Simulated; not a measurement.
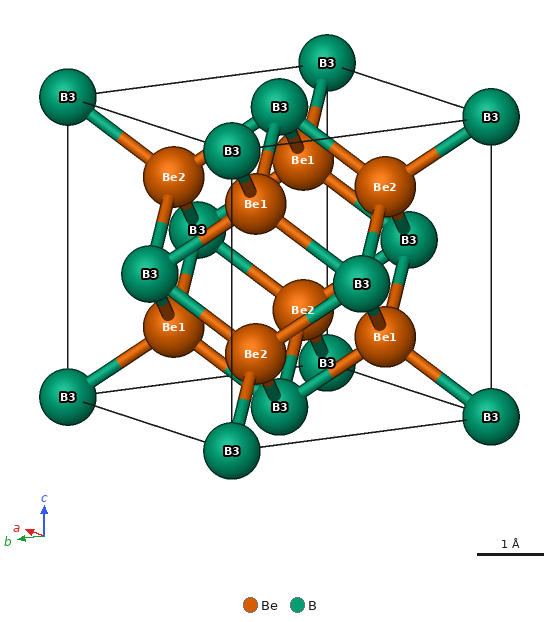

Figure 1. The structure (ball-and-stick view of the cell 4 times as large as that of the calculation, set on its symmetry axes, seen at an oblique angle; atoms are numbered from 1 in the order of the input). Near neighbours in the crystal (not all of them lie inside the picture): Be has 4 B at 2.02 Å; B has 8 Be at 2.02 Å.

**Be2B (charge +6): field-gradient calculation**

Be2B (Fm-3m, 3 atoms in the cell, total charge +6), computed with DFT, PBE, plane waves, PAW, no spin polarisation.

Some settings of this run were made unusual or wrong on purpose. Figures and captions count atoms from 1; the log counts them from 0 in places.

### Input file
```yaml
crystal:
  lattice:
    - [0.0, 2.335, 2.335]
    - [2.335, 0.0, 2.335]
    - [2.335, 2.335, 0.0]
  atoms:
    - { symbol: Be, position: [0.25, 0.25, 0.25] }
    - { symbol: Be, position: [0.75, 0.75, 0.75] }
    - { symbol: B, position: [0.0, 0.0, 0.0] }
kpoints:
  mp_grid: { grid: [10, 10, 10] }
scf:
  occupations: { method: fermi_dirac, width: 0.05 }
  max_iter: 75
hamiltonian:
  xc: pbe
  pseudopotentials: { kind: paw, frozen_core: stored }
output:
  forces: true
  stress: true
  populations: true
  efg: { quadrupole_moments_barn: { Be: 0.05288, B: 0.04059 } }
total_charge: 6
```

Launched with:
```bash
dft run input.yaml --threads 1 --pin off --max-ram 3072MiB --backend cpu --events-out ev --progress --plain --runs-dir out
```

### Log
```
Engine: dft, x86_64-unknown-linux-gnu
Pseudopotentials: kind: paw
Pseudopotential: Be, paw, valence charge 2, recommended cutoff 420 eV (normal), Be.paw
Pseudopotential: B, paw, valence charge 3, recommended cutoff 420 eV (normal), B.paw
Functional definition: PBE
  parameter kappa = 0.804
  parameter beta = 0.06672455060314922
  exchange = pbe_x(kappa = kappa, mu = beta*pi^2/3)
  correlation = pbe_c(beta = beta)
Crystal: 3 atoms, lattice volume = 25.462 Å³
Basis set: ecut = 420 eV, 531 PW (Γ), exchange–correlation on 48×48×48 points (8 copies of the dense FFT grid, shifted against one another)
Bands: 5, of which v1, the nominal top of the filled ones, is band 1 counted from 1 (0 counted from 0)
Symmetry: 48 space group operations
Space group: Fm-3m (ITA 225), of the structure as read, at distance tolerance 2.9e-5 Å
k-points: 47 of 1000
Non-local potential: Be, projectors of the file, l = 0: 2, l = 1: 2, l = 2: 1
Non-local potential: B, projectors of the file, l = 0: 2, l = 1: 2, l = 2: 1
PAW form: soft (Blöchl's): semilocal exchange-correlation on the pseudo side does not see the compensation charge
PAW one-centre angular grid: Be, 110 points (default); XC on 64 Gauss nodes
PAW one-centre angular grid: B, 110 points (default); XC on 64 Gauss nodes
Initial density: superposition of atomic densities (neutral atoms scaled as one to the charged cell's electrons: chi_scale 0, normalization atom), corrected by the library's trained network
Initial wavefunctions: pseudopotential atomic-orbital guess
Functional: x = pbe(κ = 0.804, μ = 0.2195149727645171), c = pbe(β = 0.06672455060314922)
SCF iter   1: F=—  HF=-364.707847 eV  |F-HF|=—  |Δ(HF+E_count)|=         —  Δρ=1.72e-2  dr2=1.08e-1  ethr=1.77e-3  ⟨swp⟩=6.0  Hψ=2449  notcnv=0
preconditioner: auto → none  [metal: Δε(μ)=0.109 eV  Ē_g=8.199 eV  σ=0.050 eV  W_gap=0.45  n_scr=0 (ndim 8)  ℏωp=7.4 eV  f_vac=0.000  D(μ)=1.04/eV (n_scr^D=14)]
SCF iter   2: F=—  HF=-364.524376 eV  |F-HF|=—  |Δ(HF+E_count)|=   1.83e-1  Δρ=9.33e-3  dr2=3.15e-2  ethr=1.77e-3  ⟨swp⟩=2.6  Hψ=838  notcnv=0
SCF iter   3: F=—  HF=-364.368127 eV  |F-HF|=—  |Δ(HF+E_count)|=   1.56e-1  Δρ=1.03e-3  dr2=3.10e-4  ethr=1.77e-3  ⟨swp⟩=2.1  Hψ=641  notcnv=0
SCF iter   4: F=—  HF=-364.368004 eV  |F-HF|=—  |Δ(HF+E_count)|=   1.23e-4  Δρ=1.70e-4  dr2=7.43e-6  ethr=3.10e-5  ⟨swp⟩=2.3  Hψ=512  notcnv=0
SCF iter   5: F=—  HF=-364.368192 eV  |F-HF|=—  |Δ(HF+E_count)|=   1.88e-4  Δρ=3.04e-5  dr2=1.83e-7  ethr=7.43e-7  ⟨swp⟩=1.6  Hψ=439  notcnv=0
SCF iter   6: F=-364.368192 eV  HF=-364.368192 eV  |F-HF|=2.00e-10  |Δ(HF+E_count)|=   5.93e-8  Δρ=4.21e-6  dr2=4.90e-9  ethr=1.00e-8  ⟨swp⟩=5.3  Hψ=1430  notcnv=0
SCF 1 converged in 6 iterations: F = -364.368192 eV  dr2 = 4.90e-9
  greatest PAW one-centre occupation: 0.285 electrons in one spin orbital (limit 2), on the B atom at site 2 (counted from 0), in its partial waves of l = 0
SCF converged after 6 iterations
Free energy (F): -364.368192 eV
Harris-Foulkes:  -364.368192 eV  (|F-HF|=2.00e-10)
Internal energy: -364.359200 eV  (E = F + TS)
E sigma→0 (E₀):  -364.363696 eV
Entropy (-TS):   -0.008992 eV (-2.997 meV/atom)
Fermi energy:    0.153560 eV
--- Per-component energies (eV) ---
  E_band       = -0.567565
  E_kinetic    = 6.280087
  E_local      = -7.779005  (includes V_loc(G=0)·N_el)
  E_nonlocal   = 8.541924
  E_hartree    = 0.567217
  E_xc         = -15.766852
  E_vxc        = -7.373932  (∫ρ·V_xc dr)
  E_paw        = -192.923878  (= ΣΔE_a)
  E_vpaw       = -1.371131  (= ΣTr[D̂ρ^β])
  E_aug_tail   = 0.000000  (compensation charges beyond the density's cutoff)
  E_ewald      = -163.278693
  E_smearing   = -0.008992  (= −TS)
  E_closure    = 0.000000  (closes the sum)
  E_deformation_potential = 96.941342  (in the stress; not in F)
  Σ components = -364.368192   (vs F -364.368192, Δ=0.00e0)
--- Forces (eV/Å), atoms counted from 1 ---
  atom   1  Be    -0.00000000     0.00000000     0.00000000
  atom   2  Be     0.00000000     0.00000000    -0.00000000
  atom   3  B     -0.00000000     0.00000000    -0.00000000
  max |Σ_I F_I| component: 1.16e-17 eV/Å
--- Stress (GPa, compression-positive) ---
      319.979283       0.000000       0.000000
        0.000000     319.979283       0.000000
       -0.000000      -0.000000     319.979283
  P = ⅓ Tr σ = 319.9793 GPa (3199.793 kbar)
--- PAW observables at the nuclei: V_zz in 10²¹ V/m², potentials from the cell's mean, atoms counted from 1 ---
  atom   1  Be V_zz =    -0.000000   η = 0.0000   by run symmetry: forbidden   C_q = -0.0000 MHz
            electrostatic potential = -241.714040 V   contact ρ = none
  atom   2  Be V_zz =    +0.000000   η = 0.0000   by run symmetry: forbidden   C_q = +0.0000 MHz
            electrostatic potential = -241.714040 V   contact ρ = none
  atom   3  B  V_zz =    -0.000000   η = 0.0000   by run symmetry: forbidden   C_q = -0.0000 MHz
            electrostatic potential = -312.471439 V   contact ρ = none
--- Band table (eV; the first three rows and the last of 47) ---
  k-point 0: bands = ["-1.9600", "8.6254", "8.6254", "8.6254", "14.9593"]
  k-point 1: bands = ["-1.8342", "8.0418", "8.4884", "8.4884", "15.2249"]
  k-point 2: bands = ["-1.4650", "6.7136", "8.1742", "8.1742", "15.8058"]
  k-point 46: bands = ["0.9938", "4.6749", "5.1843", "5.4449", "16.6160"]
--- Löwdin populations: 3 sites ---
  site symbol       q [e]
     0     Be      0.1465
     1     Be      0.1465
     2      B      0.6983
  spilling = 0.008629 (of n_electrons = 1.000000)
```

### File populations.tsv
```
# site	symbol	l	j	q
# orbitals = lowdin
# n_electrons = 1.000000
# spilling = 0.008629
0	Be	0_2S	-	0.146535
1	Be	0_2S	-	0.146535
2	B	0_2S	-	0.621183
2	B	1_2P	-	0.077118
```

### Outcome

```json
{"quantity": "outcome", "value": "converged"}
{"quantity": "space group (tolerance 0.01 Å)", "value": "Fm-3m (225)"}
{"quantity": "electrons treated", "value": "1"}
{"quantity": "free energy", "value": "−364.3682 eV"}
{"quantity": "Fermi energy", "value": "0.154 eV"}
{"quantity": "pressure", "value": "319.98 GPa"}
{"quantity": "field gradient V_zz (10²¹ V/m²)", "value": "zero at all sites"}
{"quantity": "largest force (length of the vector), held atoms and coordinates included", "value": "under 0.001 eV/Å"}
{"quantity": "hardware", "value": "1 thread of Intel Xeon (Granite Rapids), 64 GiB of memory available, shared host"}
{"quantity": "wall time", "value": "0.71 s"}
{"quantity": "peak memory", "value": "0.33 GiB"}
```

### What went wrong

A setting was made wrong on purpose: a charge that the system can't hold (`total_charge`). The cell cannot bind or give up so many electrons; the background charge dominates. The run converged all the same; its numbers are those of the faulty input and shouldn't be used.
